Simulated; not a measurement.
**interstitial Si in SiO2: molecular dynamics**

The plan is to see whether the interstitial stays in its void or moves on. The start is relaxed first. Runs: 250 steps of 1 fs at constant energy, with velocities drawn for 1200 K; 300 steps of 1 fs under a Langevin thermostat at 840 K. The host cell (P3_221) has 36 atoms; the extra atom is the last.

Program: an electronic-structure code. Level of theory: DFT PBE, plane waves, PAW, scalar-relativistic, no spin polarisation. These are calculated values, not measurements.

## (1) The structure to begin with

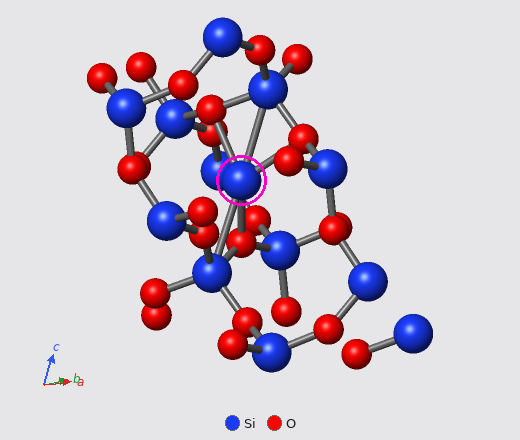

The starting structure, seen from a free direction (silicon blue, oxygen red). Each atom of the cell is drawn once, at one copy chosen for all pictures, so bonds across the cell's faces may be missing. Ringed: Si37.

Its coordinates follow in the input file.

## (2) Relaxing the start

The input, input.yaml:

```yaml
accuracy: low
crystal:
  lattice:
    - [-2.458279, 4.257864, 5.431625]
    - [4.916558, 0.0, 5.431625]
    - [4.916558, 8.515728, 0.0]
  atoms:
    - { symbol: Si, position: [0.4010658, 0.9322676, 0.0338662] }
    - { symbol: Si, position: [0.0, 0.0, 0.2656009] }
    - { symbol: Si, position: [0.0989342, 0.5677325, 0.9505329] }
    - { symbol: O, position: [0.5673605, 0.9804591, 0.0820396] }
    - { symbol: O, position: [0.5748566, 0.3062964, 0.1403025] }
    - { symbol: O, position: [0.1795123, 0.034974, 0.1167931] }
    - { symbol: O, position: [0.3204877, 0.465026, 0.9740363] }
    - { symbol: O, position: [0.9251434, 0.1937036, 0.330879] }
    - { symbol: O, position: [0.9326395, 0.5195409, 0.1059494] }
    - { symbol: Si, position: [0.4010658, 0.9322676, 0.5338662] }
    - { symbol: Si, position: [0.0, 0.0, 0.7656009] }
    - { symbol: Si, position: [0.0989342, 0.5677325, 0.4505329] }
    - { symbol: O, position: [0.5673605, 0.9804591, 0.5820396] }
    - { symbol: O, position: [0.5748566, 0.3062964, 0.6403025] }
    - { symbol: O, position: [0.1795123, 0.034974, 0.6167931] }
    - { symbol: O, position: [0.3204877, 0.465026, 0.4740363] }
    - { symbol: O, position: [0.9251434, 0.1937036, 0.830879] }
    - { symbol: O, position: [0.9326395, 0.5195409, 0.6059494] }
    - { symbol: Si, position: [0.9010658, 0.4322675, 0.2838662] }
    - { symbol: Si, position: [0.5, 0.5, 0.5156009] }
    - { symbol: Si, position: [0.5989342, 0.0677325, 0.2005329] }
    - { symbol: O, position: [0.0673605, 0.4804591, 0.3320396] }
    - { symbol: O, position: [0.0748566, 0.8062964, 0.3903025] }
    - { symbol: O, position: [0.6795123, 0.534974, 0.3667931] }
    - { symbol: O, position: [0.8204877, 0.965026, 0.2240363] }
    - { symbol: O, position: [0.4251434, 0.6937036, 0.580879] }
    - { symbol: O, position: [0.4326395, 0.0195409, 0.3559494] }
    - { symbol: Si, position: [0.9010658, 0.4322675, 0.7838662] }
    - { symbol: Si, position: [0.5, 0.5, 0.0156009] }
    - { symbol: Si, position: [0.5989342, 0.0677324, 0.7005329] }
    - { symbol: O, position: [0.0673605, 0.4804591, 0.8320396] }
    - { symbol: O, position: [0.0748566, 0.8062964, 0.8903025] }
    - { symbol: O, position: [0.6795123, 0.534974, 0.8667931] }
    - { symbol: O, position: [0.8204877, 0.965026, 0.7240363] }
    - { symbol: O, position: [0.4251434, 0.6937036, 0.080879] }
    - { symbol: O, position: [0.4326395, 0.0195409, 0.8559494] }
    - { symbol: Si, position: [0.4974142, 0.5092132, 0.7669655] }
basis:
  ecutwfc: 420.0
kpoints:
  mp_grid: { grid: [1, 1, 1] }
hamiltonian:
  xc: pbe
  pseudopotentials: { kind: paw, paw: { folder: soft_1 } }
scf:
  occupations: { method: fermi_dirac, width: 0.05 }
  lower_state_search: "off"
relax:
  f_tol: 0.08
  max_steps: 25
  adjacent_minimum: "off"
```

Run with:

```console
$ dft run input.yaml --threads 1 --pin off --max-ram 3072MiB --backend cpu --events-out ev --progress --plain --runs-dir out
```

Standard output (excerpt; [...] marks lines left out):

```text
Warning: RAYON_NUM_THREADS=1 ignored (pool sized by the plan → 1); use --threads N
[...]
Pseudopotentials: kind: paw
Pseudopotential: Si, paw, valence charge 4, recommended cutoff 420 eV (normal), <dir>
Pseudopotential: O, paw, valence charge 6, recommended cutoff 420 eV (normal), <dir>
Functional definition: PBE
[...]
Crystal: 37 atoms, lattice volume = 454.823 Å³
Basis set: ecut = 420 eV, 8879 PW (Γ), exchange–correlation on 100×100×144 points (8 copies of the dense FFT grid, shifted against one another)
Bands: 135, of which v1, the nominal top of the filled ones, is band 98 counted from 1 (97 counted from 0)
Symmetry: 1 space group operations
Space group: P1 (ITA 1), of the structure as read, at distance tolerance 7.7e-5 Å
k-points: 1
[...]
SCF iter   1: F=—  HF=-21932.956973 eV  |F-HF|=—  |Δ(HF+E_count)|=         —  Δρ=1.31e-1  dr2=7.09e1  ethr=3.10e-3  ⟨swp⟩=6.0  Hψ=616  notcnv=0  defer=11
[...]
relax step   1: F+E_penalty+E_count = -21913.26233372 eV  Δ(F+E_penalty+E_count) = +0.000e0 eV  max|allowed force component| = 3.085e0 eV/Å  Δτ_max = 0.0000 Å  (9 SCF iters, dr2 threshold 1.00e-4 eV, accepted)
[...]
relax step   4: F+E_penalty+E_count = -21917.53801290 eV  Δ(F+E_penalty+E_count) = -6.094e-1 eV  max|allowed force component| = 9.366e-1 eV/Å  Δτ_max = 0.2000 Å  (7 SCF iters, dr2 threshold 1.00e-4 eV, accepted)
[...]
relax step   5: F+E_penalty+E_count = -21917.71117449 eV  Δ(F+E_penalty+E_count) = -1.732e-1 eV  max|allowed force component| = 8.924e-1 eV/Å  Δτ_max = 0.1567 Å  (6 SCF iters, dr2 threshold 1.00e-4 eV, accepted)
```

## (3) The output, continued: start relaxed

Output, continued:

```text
preconditioner: auto → Resta (q_TF=auto, 2.371 Å⁻¹)  ε∞=3.2  [insulator: Δε(μ)=1.250 eV  Ē_g=16.292 eV  σ=0.050 eV  W_gap=1.00  n_scr=102 (ndim 8)  ℏωp=24.4 eV  f_vac=0.074  D(μ)=0.00/eV (n_scr^D=0)  ε∞_Penn≈3.2]
relax step   6: F+E_penalty+E_count = -21917.89592373 eV  Δ(F+E_penalty+E_count) = -1.847e-1 eV  max|allowed force component| = 7.077e-1 eV/Å  Δτ_max = 0.0788 Å  (6 SCF iters, dr2 threshold 1.00e-4 eV, accepted)
preconditioner: auto → Resta (q_TF=auto, 2.371 Å⁻¹)  ε∞=3.2  [insulator: Δε(μ)=1.563 eV  Ē_g=16.322 eV  σ=0.050 eV  W_gap=1.00  n_scr=102 (ndim 8)  ℏωp=24.4 eV  f_vac=0.079  D(μ)=0.00/eV (n_scr^D=0)  ε∞_Penn≈3.2]
relax step   7: F+E_penalty+E_count = -21917.93591711 eV  Δ(F+E_penalty+E_count) = -3.999e-2 eV  max|allowed force component| = 1.310e0 eV/Å  Δτ_max = 0.2000 Å  (7 SCF iters, dr2 threshold 1.00e-4 eV, accepted)
preconditioner: auto → Resta (q_TF=auto, 2.371 Å⁻¹)  ε∞=3.2  [insulator: Δε(μ)=1.451 eV  Ē_g=16.347 eV  σ=0.050 eV  W_gap=1.00  n_scr=102 (ndim 8)  ℏωp=24.4 eV  f_vac=0.078  D(μ)=0.00/eV (n_scr^D=0)  ε∞_Penn≈3.2]
relax step   8: F+E_penalty+E_count = -21918.14914191 eV  Δ(F+E_penalty+E_count) = -2.132e-1 eV  max|allowed force component| = 3.240e-1 eV/Å  Δτ_max = 0.0966 Å  (6 SCF iters, dr2 threshold 1.00e-4 eV, accepted)
preconditioner: auto → Resta (q_TF=auto, 2.371 Å⁻¹)  ε∞=3.2  [insulator: Δε(μ)=1.756 eV  Ē_g=16.348 eV  σ=0.050 eV  W_gap=1.00  n_scr=102 (ndim 8)  ℏωp=24.4 eV  f_vac=0.079  D(μ)=0.00/eV (n_scr^D=0)  ε∞_Penn≈3.2]
relax step   9: F+E_penalty+E_count = -21918.26379552 eV  Δ(F+E_penalty+E_count) = -1.147e-1 eV  max|allowed force component| = 4.449e-1 eV/Å  Δτ_max = 0.2000 Å  (7 SCF iters, dr2 threshold 6.56e-6 eV, accepted)
preconditioner: auto → Resta (q_TF=auto, 2.371 Å⁻¹)  ε∞=3.2  [insulator: Δε(μ)=1.942 eV  Ē_g=16.366 eV  σ=0.050 eV  W_gap=1.00  n_scr=102 (ndim 8)  ℏωp=24.4 eV  f_vac=0.079  D(μ)=0.00/eV (n_scr^D=0)  ε∞_Penn≈3.2]
relax step  10: F+E_penalty+E_count = -21918.34733401 eV  Δ(F+E_penalty+E_count) = -8.354e-2 eV  max|allowed force component| = 4.828e-1 eV/Å  Δτ_max = 0.2000 Å  (7 SCF iters, dr2 threshold 1.24e-5 eV, accepted)
preconditioner: auto → Resta (q_TF=auto, 2.371 Å⁻¹)  ε∞=3.2  [insulator: Δε(μ)=2.010 eV  Ē_g=16.347 eV  σ=0.050 eV  W_gap=1.00  n_scr=102 (ndim 8)  ℏωp=24.4 eV  f_vac=0.080  D(μ)=0.00/eV (n_scr^D=0)  ε∞_Penn≈3.2]
relax step  11: F+E_penalty+E_count = -21918.38831722 eV  Δ(F+E_penalty+E_count) = -4.098e-2 eV  max|allowed force component| = 2.461e-1 eV/Å  Δτ_max = 0.0537 Å  (5 SCF iters, dr2 threshold 1.00e-4 eV, accepted)
preconditioner: auto → Resta (q_TF=auto, 2.371 Å⁻¹)  ε∞=3.2  [insulator: Δε(μ)=2.073 eV  Ē_g=16.317 eV  σ=0.050 eV  W_gap=1.00  n_scr=102 (ndim 8)  ℏωp=24.4 eV  f_vac=0.082  D(μ)=0.00/eV (n_scr^D=0)  ε∞_Penn≈3.2]
relax step  12: F+E_penalty+E_count = -21918.38293346 eV  Δ(F+E_penalty+E_count) = +5.384e-3 eV  max|allowed force component| = 5.215e-1 eV/Å  Δτ_max = 0.2000 Å  (6 SCF iters, dr2 threshold 1.57e-5 eV, rejected (line search))
preconditioner: auto → Resta (q_TF=auto, 2.371 Å⁻¹)  ε∞=3.2  [insulator: Δε(μ)=2.031 eV  Ē_g=16.323 eV  σ=0.050 eV  W_gap=1.00  n_scr=102 (ndim 8)  ℏωp=24.4 eV  f_vac=0.081  D(μ)=0.00/eV (n_scr^D=0)  ε∞_Penn≈3.2]
relax step  13: F+E_penalty+E_count = -21918.42527212 eV  Δ(F+E_penalty+E_count) = -3.695e-2 eV  max|allowed force component| = 7.934e-2 eV/Å  Δτ_max = 0.0969 Å  (9 SCF iters, accepted)
Free energy (F): -21918.425272 eV
Harris-Foulkes:  -21918.425272 eV  (|F-HF|=9.63e-9)
Internal energy: -21918.425272 eV  (E = F + TS)
E sigma→0 (E₀):  -21918.425272 eV
Fermi energy:    7.498862 eV
--- Per-component energies (eV) ---
  E_band       = -711.954119
  E_kinetic    = 4703.266611
  E_local      = -11403.628283  (includes V_loc(G=0)·N_el)
  E_nonlocal   = 1541.483101
  E_hartree    = 4188.134987
  E_xc         = -2468.872693
  E_vxc        = -2836.019743  (∫ρ·V_xc dr)
  E_paw        = -10581.135143  (= ΣΔE_a)
  E_vpaw       = -1093.344209  (= ΣTr[D̂ρ^β])
  E_aug_tail   = 0.019844  (compensation charges beyond the density's cutoff)
  E_ewald      = -7897.693696
  E_smearing   = -0.000000  (= −TS)
  E_closure    = -0.000000  (closes the sum)
  Σ components = -21918.425272   (vs F -21918.425272, Δ=0.00e0)
--- Forces (eV/Å), atoms counted from 1 ---
  atom   1  Si    -0.03104937    -0.03394927     0.00846840
  atom   2  Si    -0.03535005    -0.02626777    -0.04620398
  atom   3  Si    -0.02938994    -0.07305717     0.07448546
  atom   4  O      0.02631084    -0.02860598    -0.00797309
  atom   5  O      0.01139946    -0.00832149     0.03129138
  atom   6  O      0.00119147    -0.00530168     0.02231308
  atom   7  O      0.01956175     0.03126524    -0.02766501
  atom   8  O      0.04139651     0.01647052    -0.00486438
  atom   9  O      0.03753508     0.05604343    -0.07380288
  atom  10  Si     0.05526558    -0.00160030     0.02387629
  atom  11  Si     0.04262118     0.04643705    -0.06863605
  atom  12  Si     0.05624586     0.03044972    -0.03846407
  atom  13  O      0.01445865     0.02714107     0.04749207
  atom  14  O     -0.01124733    -0.04200601     0.02158757
  atom  15  O      0.00964488    -0.03263630     0.00757167
  atom  16  O      0.01010936     0.03643077     0.02049893
  atom  17  O     -0.06976455     0.07933792     0.00514893
  atom  18  O     -0.04100140    -0.04019125     0.01145471
  atom  19  Si     0.01226367    -0.07180163     0.02818884
[...]
  atom  20  Si    -0.03727544    -0.02781354    -0.01635034
  atom  21  Si    -0.02866916     0.02225904    -0.00207509
  atom  22  O     -0.00871059     0.01796192     0.01751063
  atom  23  O      0.00682994    -0.01693475     0.00531913
  atom  24  O     -0.00383742     0.02777665    -0.02492794
  atom  25  O     -0.00443859     0.03169866     0.01678984
  atom  26  O     -0.01539096     0.02411114    -0.00866977
  atom  27  O     -0.02769449    -0.02345443     0.00157496
  atom  28  Si     0.01531507    -0.01335717     0.07083565
  atom  29  Si     0.04856237     0.03039768    -0.01947236
  atom  30  Si    -0.03955997     0.00744054    -0.06808033
  atom  31  O     -0.03372092    -0.01818035    -0.03196427
  atom  32  O     -0.03775705    -0.02825474     0.00274100
  atom  33  O      0.02432564    -0.05934490     0.00181170
  atom  34  O      0.01791878     0.00741619     0.02536593
  atom  35  O     -0.00559919     0.03794128     0.02337343
  atom  36  O      0.00727485     0.00030891     0.01194750
  atom  37  Si     0.00221536     0.02016790    -0.04050468
  max |Σ_I F_I| component: 2.31e-5 eV/Å
--- Relaxed structure (13 steps of the walk, 12 accepted, 0 SCFs on fresh bases) ---
  F+E_penalty+E_count = -21918.42527212 eV   max|allowed force component| = 7.934e-2 eV/Å
  atoms:
    - { symbol: Si, position: [0.4219863229198318, 0.9493223588698394, 0.031732023399583975] }
    - { symbol: Si, position: [0.016870777313095425, 0.015699755202244352, 0.2649990101991321] }
    - { symbol: Si, position: [0.1305989722127472, 0.5803297836196069, 0.9416379107066706] }
    - { symbol: O, position: [0.5830566806394303, 1.0193605097217848, 0.07204225284020682] }
    - { symbol: O, position: [0.6017369678165579, 0.31084019354434944, 0.16716459989443153] }
    - { symbol: O, position: [0.19673752698723293, 0.04332671649840744, 0.11489981372755911] }
    - { symbol: O, position: [0.28820496309457444, 0.46148668244464774, 1.0639970030779322] }
    - { symbol: O, position: [0.9431515412231143, 0.21593228605285153, 0.3221250236880978] }
    - { symbol: O, position: [0.9293562461562088, 0.5332671093132548, 0.08375151711972179] }
    - { symbol: Si, position: [0.4145772116860571, 0.8920547765392681, 0.5409342384942104] }
    - { symbol: Si, position: [0.006400688764060314, -0.0016423611210334308, 0.7680867419180575] }
    - { symbol: Si, position: [0.06705701056845309, 0.5965933063178626, 0.4498755947056948] }
    - { symbol: O, position: [0.5817139268538161, 0.8898949914051533, 0.6151247203601344] }
    - { symbol: O, position: [0.5938303541541676, 0.24881297873136837, 0.5617691388135944] }
    - { symbol: O, position: [0.194031502484926, 0.0019230099279520935, 0.6191965078207928] }
    - { symbol: O, position: [0.287960187955089, 0.45917791682394543, 0.4632127162018034] }
    - { symbol: O, position: [0.9322690276490968, 0.20752633143739363, 0.8145583326712416] }
    - { symbol: O, position: [0.8997210527670176, 0.5481227760295249, 0.6065056590437521] }
    - { symbol: Si, position: [0.8916438017894815, 0.45834510491450564, 0.2608314550164935] }
    - { symbol: Si, position: [0.4943519828349024, 0.4715856262055316, 0.47969778193213786] }
    - { symbol: Si, position: [0.6180728097715837, 0.07119486995476271, 0.20792163053803853] }
    - { symbol: O, position: [0.014625602516109448, 0.5440133003066798, 0.32470071664084] }
    - { symbol: O, position: [0.08368804132099039, 0.8279829992144058, 0.4002147990423828] }
    - { symbol: O, position: [0.6535054035727638, 0.5492649703247999, 0.33008229141342305] }
    - { symbol: O, position: [0.8408595936576111, 0.9658463815839846, 0.22728795560922482] }
    - { symbol: O, position: [0.43332815895475857, 0.6443922840360432, 0.5769468713020081] }
    - { symbol: O, position: [0.45728539095822696, -0.004334820101165038, 0.36338641209683353] }
    - { symbol: Si, position: [0.8857681504690547, 0.4461666616944529, 0.7831198785523596] }
    - { symbol: Si, position: [0.4970995698332894, 0.5018271191798093, 0.05295183865796013] }
    - { symbol: Si, position: [0.6092959602724658, 0.0422003070385758, 0.6934989517205815] }
    - { symbol: O, position: [0.04260296773817174, 0.5096543625882461, 0.8288180349354113] }
    - { symbol: O, position: [0.06890004360272572, 0.8284689121427832, 0.9095444849729282] }
    - { symbol: O, position: [0.640487807277946, 0.5240374517719292, 0.8724555548228867] }
    - { symbol: O, position: [0.8278889256514346, 0.961307119261581, 0.7241204512192981] }
    - { symbol: O, position: [0.46447315524648103, 0.7084521776658615, 0.09042799626596437] }
    - { symbol: O, position: [0.4402018645140017, 0.023670973865606876, 0.8530912120156663] }
    - { symbol: Si, position: [0.44407400877252345, 0.4631083769931843, 0.7862539785629423] }
```

Wall time 63 s (1 thread of Arm Neoverse V1, shared host); peak memory 0.49 GiB.

The steps of the relaxation:

| step | energy from step 1 (eV/cell) | largest force component (eV/Å) |
| --- | --- | --- |
| 1 | 0.0000 | 3.0849 |
| 2 | -1.9376 | 2.3320 |
| 3 | -3.6662 | 1.2934 |
| 4 | -4.2757 | 0.9366 |
| 5 | -4.4488 | 0.8924 |
| 6 | -4.6336 | 0.7077 |
| 7 | -4.6736 | 1.3103 |
| 8 | -4.8868 | 0.3240 |
| 9 | -5.0015 | 0.4449 |
| 10 | -5.0850 | 0.4828 |
| 11 | -5.1260 | 0.2461 |
| 12x | -5.1206 | 0.5215 |
| 13 | -5.1629 | 0.0793 |

Step 1 is the start. 1 step was tried and not accepted (marked x).

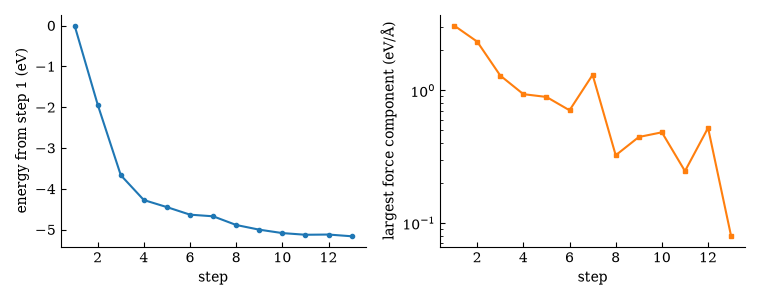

Energy and largest force along the relaxation.

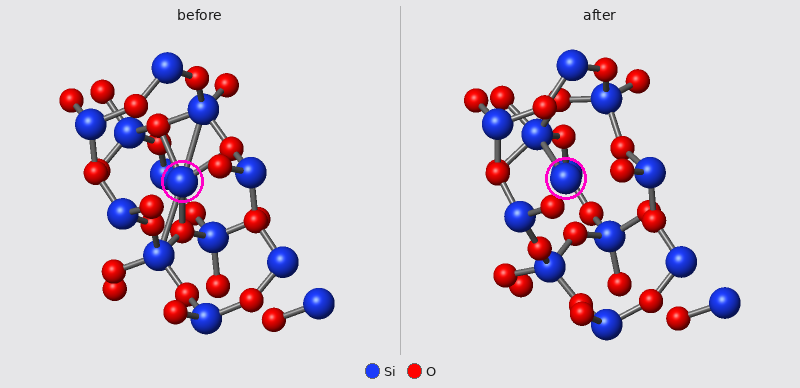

Before and after, at one scale. Each atom of the cell is drawn once, at one copy chosen for all pictures, so bonds across the cell's faces may be missing.

Largest move: O14, 0.95 Å.

## (4) Run 1

250 steps of 1 fs at constant energy, with velocities drawn for 1200 K, from the relaxed start.

The input, input.yaml:

```yaml
accuracy: low
crystal:
  lattice:
    - [-2.458279, 4.257864, 5.431625]
    - [4.916558, 0.0, 5.431625]
    - [4.916558, 8.515728, 0.0]
  atoms:
    - { symbol: Si, position: [0.42198632, 0.94932236, 0.03173202] }
    - { symbol: Si, position: [0.01687078, 0.01569976, 0.26499901] }
    - { symbol: Si, position: [0.13059897, 0.58032978, 0.94163791] }
    - { symbol: O, position: [0.58305668, 1.01936051, 0.07204225] }
    - { symbol: O, position: [0.60173697, 0.31084019, 0.1671646] }
    - { symbol: O, position: [0.19673753, 0.04332672, 0.11489981] }
    - { symbol: O, position: [0.28820496, 0.46148668, 1.063997] }
    - { symbol: O, position: [0.94315154, 0.21593229, 0.32212502] }
    - { symbol: O, position: [0.92935625, 0.53326711, 0.08375152] }
    - { symbol: Si, position: [0.41457721, 0.89205478, 0.54093424] }
    - { symbol: Si, position: [0.00640069, -0.00164236, 0.76808674] }
    - { symbol: Si, position: [0.06705701, 0.59659331, 0.44987559] }
    - { symbol: O, position: [0.58171393, 0.88989499, 0.61512472] }
    - { symbol: O, position: [0.59383035, 0.24881298, 0.56176914] }
    - { symbol: O, position: [0.1940315, 0.00192301, 0.61919651] }
    - { symbol: O, position: [0.28796019, 0.45917792, 0.46321272] }
    - { symbol: O, position: [0.93226903, 0.20752633, 0.81455833] }
    - { symbol: O, position: [0.89972105, 0.54812278, 0.60650566] }
    - { symbol: Si, position: [0.8916438, 0.4583451, 0.26083146] }
    - { symbol: Si, position: [0.49435198, 0.47158563, 0.47969778] }
    - { symbol: Si, position: [0.61807281, 0.07119487, 0.20792163] }
    - { symbol: O, position: [0.0146256, 0.5440133, 0.32470072] }
    - { symbol: O, position: [0.08368804, 0.827983, 0.4002148] }
    - { symbol: O, position: [0.6535054, 0.54926497, 0.33008229] }
    - { symbol: O, position: [0.84085959, 0.96584638, 0.22728796] }
    - { symbol: O, position: [0.43332816, 0.64439228, 0.57694687] }
    - { symbol: O, position: [0.45728539, -0.00433482, 0.36338641] }
    - { symbol: Si, position: [0.88576815, 0.44616666, 0.78311988] }
    - { symbol: Si, position: [0.49709957, 0.50182712, 0.05295184] }
    - { symbol: Si, position: [0.60929596, 0.04220031, 0.69349895] }
    - { symbol: O, position: [0.04260297, 0.50965436, 0.82881803] }
    - { symbol: O, position: [0.06890004, 0.82846891, 0.90954448] }
    - { symbol: O, position: [0.64048781, 0.52403745, 0.87245555] }
    - { symbol: O, position: [0.82788893, 0.96130712, 0.72412045] }
    - { symbol: O, position: [0.46447316, 0.70845218, 0.090428] }
    - { symbol: O, position: [0.44020186, 0.02367097, 0.85309121] }
    - { symbol: Si, position: [0.44407401, 0.46310838, 0.78625398] }
basis:
  ecutwfc: 420.0
kpoints:
  mp_grid: { grid: [1, 1, 1] }
hamiltonian:
  xc: pbe
  pseudopotentials: { kind: paw, paw: { folder: soft_1 } }
scf:
  occupations: { method: fermi_dirac, width: 0.05 }
  lower_state_search: "off"
md:
  timestep: 1
  n_steps: 250
  ensemble: nve
  temperature: 1200.0
  initial_velocities: maxwell_boltzmann
  seed: 657960
```

Run with:

```console
$ dft run input.yaml --threads 1 --pin off --max-ram 3072MiB --backend cpu --events-out ev --progress --plain --runs-dir out
```

Standard output (excerpt; [...] marks lines left out):

```text
Warning: md: disabling space-group detection — thermal motion breaks the input geometry's symmetry, so no spatial operation reduces the k-mesh or symmetrises the density; time reversal is kept, so that k and −k are solved as one point where they differ and the mesh holds both, and exact [...]
Warning: RAYON_NUM_THREADS=1 ignored (pool sized by the plan → 1); use --threads N
[...]
Pseudopotentials: kind: paw
Pseudopotential: Si, paw, valence charge 4, recommended cutoff 420 eV (normal), <dir>
Pseudopotential: O, paw, valence charge 6, recommended cutoff 420 eV (normal), <dir>
Functional definition: PBE
[...]
md step     4: t =     4.00 fs  T =   948.8 K  F+E_penalty+E_count = -21917.24624881 eV  E_kin = 4.415000 eV  conserved = -21912.83124920 eV  (8 SCF iters)
[...]
md step     6: t =     6.00 fs  T =   755.9 K  F+E_penalty+E_count = -21916.34190990 eV  E_kin = 3.517538 eV  conserved = -21912.82437172 eV  (4 SCF iters)
md step     7: t =     7.00 fs  T =   683.5 K  F+E_penalty+E_count = -21916.00300125 eV  E_kin = 3.180363 eV  conserved = -21912.82263847 eV  (3 SCF iters)
md step     8: t =     8.00 fs  T =   636.2 K  F+E_penalty+E_count = -21915.78285892 eV  E_kin = 2.960347 eV  conserved = -21912.82251241 eV  (4 SCF iters)
```

## (5) The output, continued: dynamics from the start

Output, continued (excerpt; [...] marks lines left out):

```text
md step     9: t =     9.00 fs  T =   614.6 K  F+E_penalty+E_count = -21915.68359307 eV  E_kin = 2.859743 eV  conserved = -21912.82385032 eV  (3 SCF iters)
[...]
md step    24: t =    24.00 fs  T =   481.7 K  F+E_penalty+E_count = -21915.06883891 eV  E_kin = 2.241305 eV  conserved = -21912.82753361 eV  (3 SCF iters)
[...]
  atom   4  O      0.10395438    -0.90014514     0.43228672
  atom   5  O      0.10627251     0.03217673    -0.16571551
  atom   6  O      2.82108789     0.37675982    -1.22044190
  atom   7  O     -0.48527234     0.39554138    -0.98795973
  atom   8  O     -0.27500759    -0.12210201    -0.11174340
[...]
--- MD trajectory: 250 steps, t = 0.0 → 250.0 fs ---
  final state: T = 624.3 K   F+E_penalty+E_count = -21915.73425399 eV   E_kin = 2.904937 eV
  conserved energy: peak-to-peak 1.873e-2 eV (5.062e-4 eV/atom) over 250.0 fs
```

Run time: 14 min. Hardware: 1 thread of Arm Neoverse V1, shared host; peak memory 0.52 GiB.

(Continued in part 2 of 3.)
